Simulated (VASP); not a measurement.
# Bands of TlBiS₂ along high-symmetry lines

TlBiS₂ in the trigonal space group R3̄m, with a = 4.104 Å and c = 21.872 Å. The bands below were calculated in VASP with the LDA functional and spin–orbit coupling (a plane-wave cutoff of 350 eV and 6 × 6 × 6 k-points). Dots are the computed points. Zero is the top of the valence band.

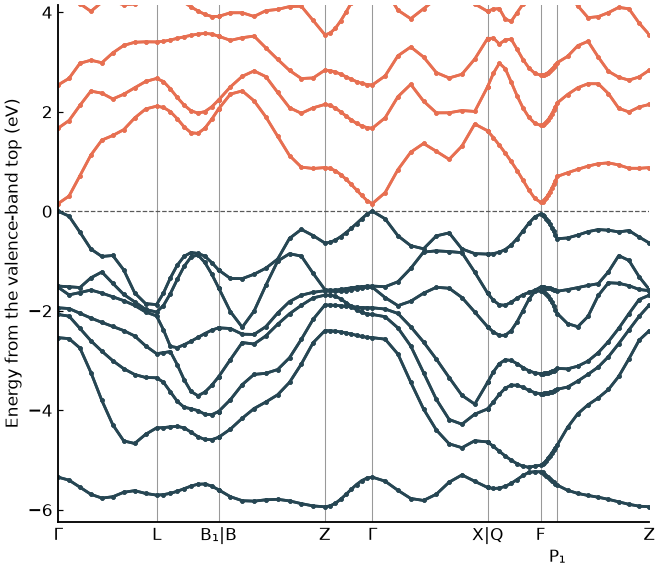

Both band edges lie at Γ on this path. The smallest gap on the path, 0.15 eV, is a vertical one to within 0.01 eV. The uppermost set of filled bands, seven in number, spans 5.9 eV on these lines. Gaps from LDA tend to fall short of measured ones, often by a third or more.

| point | highest filled (eV) | lowest empty (eV) | difference (eV) |
| --- | --- | --- | --- |
| Γ | 0.00 | 0.15 | 0.15 |
| L | −1.88 | 2.11 | 3.99 |
| B₁ | −1.18 | 2.06 | 3.24 |
| B | −1.18 | 2.06 | 3.24 |
| Z | −0.64 | 0.88 | 1.52 |
| X | −0.86 | 1.62 | 2.48 |
| Q | −0.86 | 1.62 | 2.48 |
| F | −0.06 | 0.18 | 0.24 |
| P₁ | −0.55 | 0.70 | 1.25 |

Measured cost: 82 s on 8 MPI ranks of Intel Xeon 6975P-C (Granite Rapids), shared host (VASP, SCF and bands, LDA, spin-orbit, TlBiS2, 4 atoms, k-mesh 6×6×6, cutoff 350 eV).
